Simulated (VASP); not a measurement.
# A single sheet of ZrBrN in VASP

Wanted: how a single sheet of ZrBrN relaxes, and what it costs to take an electron out.

Main program and level: VASP 6.6.1; PBEsol; plane waves and PAW (Br, Zr_sv, N).

## Step 1: The structure

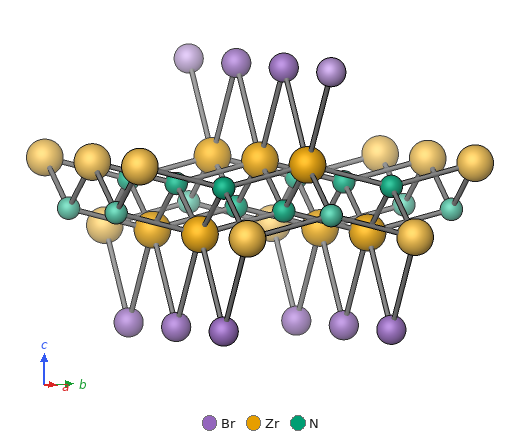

Start, viewed from the side, with the c axis up; bromine purple, zirconium orange, nitrogen teal. 2×1×1 cells are drawn. Some periodic images of atoms are drawn too.

The cell holds 6 atoms: 2 Br, 2 Zr and 2 N. Cell: a = 3.581 Å, b = 4.116 Å, c = 21.091 Å, α = 90.0°, β = 90.0°, γ = 90.0°. It derives from ZrBrN. 1 sheet cut from a layered arrangement of the crystal. Vacuum lies along c.

As a file:

```
Br Zr N
1.0
     3.58100    0.00000    0.00000
     0.00000    4.11600    0.00000
     0.00000    0.00000   21.09070
Br Zr N
2 2 2
Direct
  0.50000 0.50000 0.64439
  0.00000 0.00000 0.35561
  0.00000 0.50000 0.53919
  0.50000 0.00000 0.46081
  0.00000 0.00000 0.51444
  0.50000 0.50000 0.48556
```

## Step 2: Surface relaxation

All atoms relax at the fixed cell.

The input, INCAR:

```
SYSTEM = ZrBrN
PREC = Normal
ENCUT = 400
EDIFF = 1E-05
NELM = 120
ISMEAR = 0
SIGMA = 0.05
LREAL = .FALSE.
ALGO = Fast
GGA = PS
NBANDS = 30
LORBIT = 11
LWAVE = .FALSE.
LCHARG = .FALSE.
KPAR = 2
IBRION = 2
NSW = 40
ISIF = 2
EDIFFG = -0.03
POTIM = 0.4
MAXMIX = 40
IDIPOL = 3
LDIPOL = .TRUE.
DIPOL = 0.5 0.5 0.5
```

The input, POSCAR:

```
ZrBrN
1.0
    3.5810000000      0.0000000000      0.0000000000
    0.0000000000      4.1160000000      0.0000000000
    0.0000000000      0.0000000000     21.0907000000
Br Zr N
2 2 2
Direct
    0.5000000000      0.5000000000      0.6443930260
    0.0000000000      0.0000000000      0.3556069740
    0.0000000000      0.5000000000      0.5391923930
    0.5000000000      0.0000000000      0.4608076070
    0.0000000000      0.0000000000      0.5144393030
    0.5000000000      0.5000000000      0.4855606970
```

The input, KPOINTS:

```
Automatic mesh
0
Gamma
7 6 1
0 0 0
```

Potentials, in the order of the species: Br, Zr_sv and N (PBE family, release 64).

Command:

```console
> mpirun -np 2 vasp_std
```

The program printed:

```text
[banner, memory and clock lines left out]
running    2 mpi-ranks, on    1 nodes
 distrk:  each k-point on    1 cores,    2 groups
 distr:  one band on    1 cores,    1 groups

 POSCAR found type information on POSCAR BrZrN
 POSCAR found :  3 types and       6 ions
|                                                                             |
|               ----> ADVICE to this user running VASP <----                  |
|                                                                             |
|     You enforced a specific xc type in the INCAR file but a different       |
|     [... a line on the potential file left out ...]
|     I HOPE YOU KNOW WHAT YOU ARE DOING!                                     |
|                                                                             |

 LDA part: xc-table for (Slater+PW92), standard interpolation
 POSCAR, INCAR and KPOINTS ok, starting setup
 FFT: planning ... GRIDC
 FFT: planning ... GRID_SOFT
 FFT: planning ... GRID
 WAVECAR not read
 entering main loop
       N       E                     dE             d eps       ncg     rms          rms(c)
DAV:   1     0.396049503917E+03    0.39605E+03   -0.19935E+04  1160   0.108E+03
DAV:   2    -0.672678571134E+01   -0.40278E+03   -0.39300E+03  1314   0.304E+02
DAV:   3    -0.554042716524E+02   -0.48677E+02   -0.48122E+02  1416   0.991E+01
DAV:   4    -0.583589734066E+02   -0.29547E+01   -0.29474E+01  1434   0.232E+01
DAV:   5    -0.584634077660E+02   -0.10443E+00   -0.10442E+00  1386   0.356E+00    0.352E+01
RMM:   6    -0.486667263008E+02    0.97967E+01   -0.40982E+01  1028   0.255E+01    0.156E+01
RMM:   7    -0.490087188915E+02   -0.34199E+00   -0.75113E+00  1288   0.110E+01    0.545E+00
RMM:   8    -0.490280438815E+02   -0.19325E-01   -0.10804E+00  1374   0.440E+00    0.125E+00
RMM:   9    -0.490630216141E+02   -0.34978E-01   -0.50519E-01  1541   0.230E+00    0.767E-01
RMM:  10    -0.490709525617E+02   -0.79309E-02   -0.15191E-01  1409   0.166E+00    0.510E-01
RMM:  11    -0.490753463661E+02   -0.43938E-02   -0.84354E-02  1503   0.108E+00    0.320E-01
RMM:  12    -0.490779365876E+02   -0.25902E-02   -0.32993E-02  1536   0.679E-01    0.138E-01
RMM:  13    -0.490798875132E+02   -0.19509E-02   -0.19115E-02  1564   0.481E-01    0.859E-02
RMM:  14    -0.490806839858E+02   -0.79647E-03   -0.64943E-03  1603   0.302E-01    0.456E-02
RMM:  15    -0.490810823013E+02   -0.39832E-03   -0.34765E-03  1509   0.194E-01    0.544E-02
RMM:  16    -0.490812689380E+02   -0.18664E-03   -0.14233E-03  1507   0.154E-01    0.223E-02
RMM:  17    -0.490813547931E+02   -0.85855E-04   -0.87259E-04  1357   0.102E-01    0.413E-02
RMM:  18    -0.490814106557E+02   -0.55863E-04   -0.34870E-04  1302   0.761E-02    0.257E-02
RMM:  19    -0.490814451954E+02   -0.34540E-04   -0.19700E-04  1166   0.545E-02    0.136E-02
RMM:  20    -0.490814564186E+02   -0.11223E-04   -0.89798E-05  1007   0.410E-02    0.111E-02
RMM:  21    -0.490814621386E+02   -0.57200E-05   -0.50979E-05   944   0.328E-02
   1 F= -.49081462E+02 E0= -.49081462E+02  d E =-.490815E+02
 curvature:   0.00 expect dE= 0.000E+00 dE for cont linesearch  0.000E+00
 trial: gam= 0.00000 g(F)=  0.333E+00 g(S)=  0.000E+00 ort = 0.000E+00 (trialstep = 0.100E+01)
 search vector abs. value=  0.333E+00
 bond charge predicted
       N       E                     dE             d eps       ncg     rms          rms(c)
DAV:   1    -0.491276082177E+02   -0.46152E-01   -0.42874E+01  1032   0.475E+01    0.225E+00
RMM:   2    -0.492404992176E+02   -0.11289E+00   -0.15999E+00  1033   0.873E+00    0.249E+00
RMM:   3    -0.492527848283E+02   -0.12286E-01   -0.20726E-01  1038   0.340E+00    0.133E+00
RMM:   4    -0.492549355846E+02   -0.21508E-02   -0.82482E-02  1188   0.167E+00    0.832E-01
RMM:   5    -0.492814740208E+02   -0.26538E-01   -0.75272E-02  1218   0.200E+00    0.219E+00
RMM:   6    -0.492657978610E+02    0.15676E-01   -0.13509E-02  1218   0.757E-01    0.165E+00
RMM:   7    -0.492485279746E+02    0.17270E-01   -0.44597E-02  1240   0.122E+00    0.393E-01
RMM:   8    -0.492485742184E+02   -0.46244E-04   -0.83340E-03  1379   0.513E-01    0.203E-01
RMM:   9    -0.492486582032E+02   -0.83985E-04   -0.20312E-03  1502   0.236E-01    0.104E-01
RMM:  10    -0.492488638224E+02   -0.20562E-03   -0.92050E-04  1482   0.133E-01    0.541E-02
RMM:  11    -0.492489314298E+02   -0.67607E-04   -0.30790E-04  1308   0.720E-02    0.376E-02
RMM:  12    -0.492489516237E+02   -0.20194E-04   -0.11476E-04  1150   0.469E-02    0.334E-02
RMM:  13    -0.492489593584E+02   -0.77347E-05   -0.65533E-05  1076   0.375E-02
   2 F= -.49248959E+02 E0= -.49248959E+02  d E =-.167497E+00
[... from here on, the cycles between the ionic steps are left out ...]
   3 F= -.49249009E+02 E0= -.49249009E+02  d E =-.167547E+00
   4 F= -.49259448E+02 E0= -.49259448E+02  d E =-.104391E-01
   5 F= -.49268368E+02 E0= -.49268368E+02  d E =-.193588E-01
   6 F= -.49268697E+02 E0= -.49268697E+02  d E =-.196880E-01
   7 F= -.49270102E+02 E0= -.49270102E+02  d E =-.140505E-02
   8 F= -.49270686E+02 E0= -.49270686E+02  d E =-.198885E-02
   9 F= -.49270992E+02 E0= -.49270992E+02  d E =-.305536E-03
 trial-energy change:   -0.000306  1 .order   -0.000315   -0.001333    0.000703
 step:   1.0396(harm=  1.0396)  dis= 0.00393  next Energy=   -49.271122 (dE=-0.436E-03)
 bond charge predicted
       N       E                     dE             d eps       ncg     rms          rms(c)
DAV:   1    -0.492710407020E+02   -0.51407E-04   -0.48462E-02   978   0.137E+00    0.785E-02
RMM:   2    -0.492710906300E+02   -0.49928E-04   -0.82531E-04   985   0.182E-01    0.227E-02
RMM:   3    -0.492711053537E+02   -0.14724E-04   -0.13287E-04  1035   0.585E-02    0.589E-03
RMM:   4    -0.492711061740E+02   -0.82024E-06   -0.18860E-05   638   0.211E-02
  10 F= -.49271106E+02 E0= -.49271106E+02  d E =-.420107E-03
 curvature:  -0.93 expect dE=-0.153E-05 dE for cont linesearch -0.142E-05
 trial: gam=-0.02444 g(F)=  0.164E-05 g(S)=  0.000E+00 ort = 0.480E-04 (trialstep = 0.148E+01)
 search vector abs. value=  0.195E-06
 reached required accuracy - stopping structural energy minimisation
```

The job ended after 2.6 min (2 MPI ranks of Intel Xeon Platinum 8259CL at 2.50GHz (Skylake/Cascade Lake), shared host; peak memory 0.51 GiB; 5.1 min of CPU time).

Lines that name or quote the potential files are left out of all logs, and their timing lines are given in words.

From OUTCAR (step 2):

```text
ion  position               nearest neighbor table
   1  0.500  0.500  0.644-   3 2.85   3 2.85
   2  0.000  0.000  0.356-   4 2.85   4 2.85
   3  0.000  0.500  0.539-   6 2.12   6 2.12   5 2.12   5 2.12   1 2.85   1 2.85   4 3.19   4 3.19
                             4 3.19   4 3.19
   4  0.500  0.000  0.461-   5 2.12   5 2.12   6 2.12   6 2.12   2 2.85   2 2.85   3 3.19   3 3.19
                             3 3.19   3 3.19
   5  0.000  0.000  0.514-   4 2.12   4 2.12   3 2.12   3 2.12
   6  0.500  0.500  0.486-   3 2.12   3 2.12   4 2.12   4 2.12

  LATTYP: Found a simple orthorhombic cell.
 ALAT       =     3.5810000000
 B/A-ratio  =     1.1493996090
 C/A-ratio  =     5.8896118403

 Subroutine GETGRP returns: Found  8 space group operations
 (whereof  4 operations were pure point group operations)

The static configuration has the point symmetry C_2v.
 The point group associated with its full space group is D_2h.

 Found     16 irreducible k-points:

   k-points           NKPTS =     16   k-points in BZ     NKDIM =     16   number of bands    NBANDS=     30

   dimension x,y,z NGX =    18 NGY =   20 NGZ =  108
   dimension x,y,z NGXF=    36 NGYF=   40 NGZF=  216

   ENCUT  =  400.0 eV  29.40 Ry    5.42 a.u.   5.84  6.71 34.39*2*pi/ulx,y,z

   NELECT =      48.0000    total number of electrons

 k-points in reciprocal lattice and weights: Automatic mesh
   0.00000000  0.00000000  0.00000000       0.024
   0.14285714  0.00000000  0.00000000       0.048
   0.28571429  0.00000000  0.00000000       0.048
   0.42857143  0.00000000  0.00000000       0.048
   0.00000000  0.16666667  0.00000000       0.048
   0.14285714  0.16666667  0.00000000       0.095
   0.28571429  0.16666667  0.00000000       0.095
   0.42857143  0.16666667  0.00000000       0.095
   0.00000000  0.33333333  0.00000000       0.048
[...]
0.28571429  0.50000000  0.00000000       0.048
   0.42857143  0.50000000  0.00000000       0.048

 dipolmoment           0.000000      0.000000      0.000000 electrons x Angstroem

 average (electrostatic) potential at core
       1 -67.1176       2 -67.1176       3 -85.2503       4 -85.2503       5 -69.5504
       6 -69.5504

 E-fermi :  -2.1547

 k-point     1 :       0.0000    0.0000    0.0000
  band No.  band energies     occupation
    ...
     20      -3.9928      2.00000
     21      -3.8444      2.00000
     22      -3.4493      2.00000
     23      -2.9273      2.00000
     24      -2.4203      2.00000
     25      -0.6785      0.00000
     26       0.8120      0.00000
     27       0.8803      0.00000
     28       1.8629      0.00000
     29       1.9496      0.00000
    ...

 k-point     2 :       0.1429    0.0000    0.0000
  band No.  band energies     occupation
    ...
     20      -4.0644      2.00000
     21      -4.0066      2.00000
     22      -3.7995      2.00000
     23      -3.4074      2.00000
     24      -2.9284      2.00000
     25      -0.1047      0.00000
     26       1.1738      0.00000
     27       1.2262      0.00000
     28       1.8416      0.00000
     29       1.8877      0.00000
    ...

 k-point     3 :       0.2857    0.0000    0.0000
  band No.  band energies     occupation
    ...
     20      -4.4639      2.00000
     21      -3.7960      2.00000
     22      -3.6599      2.00000
     23      -3.3812      2.00000
     24      -3.2889      2.00000
     25       0.6573      0.00000
     26       1.0011      0.00000
     27       1.3856      0.00000
     28       1.6517      0.00000
     29       1.8920      0.00000
    ...

  Total       -0.8935232     -1.2947617     -1.0751591      0.0000000      0.0000000      0.0000000
  in kB       -4.6051707     -6.6731324     -5.5413122      0.0000000      0.0000000      0.0000000
  external PRESSURE =      -5.6065384 kB  Pullay stress =       0.0000000 kB

  energy-cutoff  :      400.00
  volume of cell :      310.86
      direct lattice vectors                 reciprocal lattice vectors
     3.581000000  0.000000000  0.000000000     0.279251606  0.000000000  0.000000000
     0.000000000  4.116000000  0.000000000     0.000000000  0.242954325  0.000000000
     0.000000000  0.000000000 21.090700000     0.000000000  0.000000000  0.047414263

 POSITION                                       TOTAL-FORCE (eV/Angst)
 -----------------------------------------------------------------------------------
      1.79050      2.05800     13.49945         0.000000      0.000000     -0.003897
      0.00000      0.00000      7.59125         0.000000      0.000000      0.003897
      0.00000      2.05800     11.42016         0.000000      0.000000      0.000550
      1.79050      0.00000      9.67054         0.000000      0.000000     -0.000550
      0.00000      0.00000     10.83335         0.000000      0.000000      0.002396
      1.79050      2.05800     10.25735         0.000000      0.000000     -0.002396
 -----------------------------------------------------------------------------------
    total drift:                                0.000000      0.000000      0.000000

  FREE ENERGIE OF THE ION-ELECTRON SYSTEM (eV)
  ---------------------------------------------------
  free  energy   TOTEN  =       -49.2711061740 eV

  energy  without entropy=      -49.2711061740  energy(sigma->0) =      -49.27110617

 reached required accuracy - stopping structural energy minimisation

 vacuum level on the upper side and lower side of the slab         3.837         3.837

 total charge
# of ion       s       p       d       tot
------------------------------------------
    1        1.604   3.255   0.014   4.873
    2        1.604   3.255   0.014   4.873
    3        2.186   6.038   1.564   9.789
    4        2.186   6.038   1.564   9.789
    5        1.271   2.451   0.000   3.722
    6        1.271   2.451   0.000   3.722
--------------------------------------------------
tot         10.124  23.487   3.157  36.768

[... 3 further parts left out ...]
```

CONTCAR:

```
ZrBrN
   1.00000000000000
     3.5810000000000000    0.0000000000000000    0.0000000000000000
     0.0000000000000000    4.1159999999999997    0.0000000000000000
     0.0000000000000000    0.0000000000000000   21.0906999999999982
  Br              Zr              N
     2     2     2
Direct
     0.5000000000000000    0.5000000000000000    0.6400665141242734
     0.0000000000000000    0.0000000000000000    0.3599334858757266
     0.0000000000000000    0.5000000000000000    0.5414784841056827
     0.5000000000000000    0.0000000000000000    0.4585215158943173
     0.0000000000000000    0.0000000000000000    0.5136551376618430
     0.5000000000000000    0.5000000000000000    0.4863448623381572
```

The gap is read on the k-mesh alone, so it is an upper bound where the band edges lie off the mesh. The PAW data sets were made with PBE, which is usual practice but a small mismatch for other functionals. The run keeps the 8 symmetry operations of its start, so it cannot find a distortion of lower symmetry.

Step by step:

```
step  energy less that of the first step (eV)  largest force (eV/Å)
   1                                   0.0000                1.8111
   2                                  -0.1675                0.2867
   3                                  -0.1675                0.3012
   4                                  -0.1780                0.2181
   5                                  -0.1869                0.0787
   6                                  -0.1872                0.1079
   7                                  -0.1886                0.0670
   8                                  -0.1892                0.0915
   9                                  -0.1895                0.0481
  10                                  -0.1896                0.0039
```

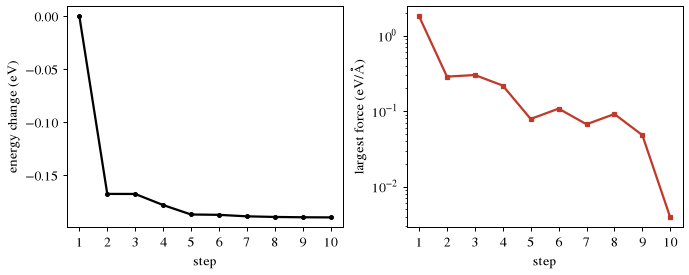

Energy and largest force along the relaxation.

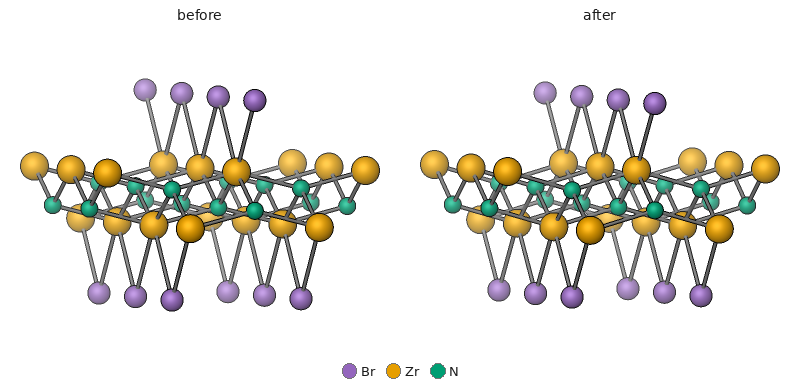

The structure before and after the relaxation, drawn at the same scale.

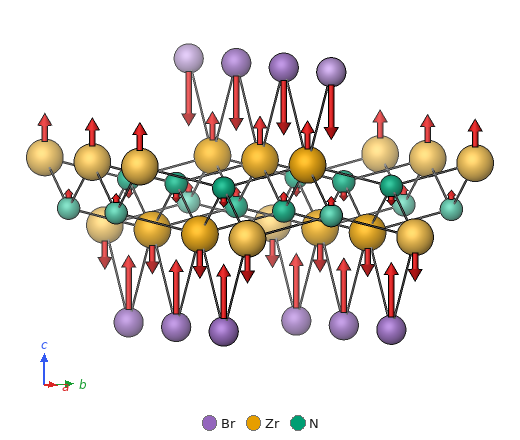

Displacements in the relaxation, exaggerated; the longest in the cell stands for 0.09 Å. 2×1×1 cells are drawn. Some periodic images of atoms are drawn too.

The atoms that moved most (Å):

```
atom     dx     dy      dz  length
 Br1  0.000  0.000  -0.091   0.091
 Br2  0.000  0.000   0.091   0.091
 Zr4  0.000  0.000  -0.048   0.048
 Zr3  0.000  0.000   0.048   0.048
  N6  0.000  0.000   0.017   0.017
  N5  0.000  0.000  -0.017   0.017
```

Final coordinates:

```cif
data_structure
_symmetry_space_group_name_H-M 'P 1'
_symmetry_Int_Tables_number 1
_cell_length_a 3.5810
_cell_length_b 4.1160
_cell_length_c 21.0907
_cell_angle_alpha 90.000
_cell_angle_beta 90.000
_cell_angle_gamma 90.000
_cell_volume 310.86
loop_
_atom_site_label
_atom_site_type_symbol
_atom_site_fract_x
_atom_site_fract_y
_atom_site_fract_z
_atom_site_occupancy
Br1 Br 0.50000 0.50000 0.64007 1
Br2 Br 0.00000 0.00000 0.35993 1
Zr3 Zr 0.00000 0.50000 0.54148 1
Zr4 Zr 0.50000 0.00000 0.45852 1
N5 N 0.00000 0.00000 0.51366 1
N6 N 0.50000 0.50000 0.48634 1
```

Numbers from this step:

```yaml
electronic_cycles: 79
electrons: 48
free_energy_toten: -49.27 eV
fermi_energy: -2.155 eV
metallic: no
dipole_moment: 0, 0, 0 e·Å
gap_on_the_k_mesh: 1.742 eV
least_direct_gap_on_the_k_mesh: 1.742 eV
```

The run ended after 10 ionic steps, 0.190 eV below its first step, once the forces on the free atoms met EDIFFG = -0.03.

(Continued in part 2 of 2.)

[Lines on the potential files, build, host, timing and source positions are cut from VASP's logs without a mark.]

[Logs are printed without paths, hosts, clocks, repeated set-up lines and the standing remarks that a program may print on its own settings, such as how far it seeks lower states.]

[Hosts, paths, dates, database ids (printed as entryN), source tags and the programs' standing remarks are cut or masked in the printed files.]

[Runs that stopped without an error message from VASP are left out.]

[In band tables of VASP the shares of atoms and orbitals are scaled to a sum of 1 inside the atoms' spheres.]
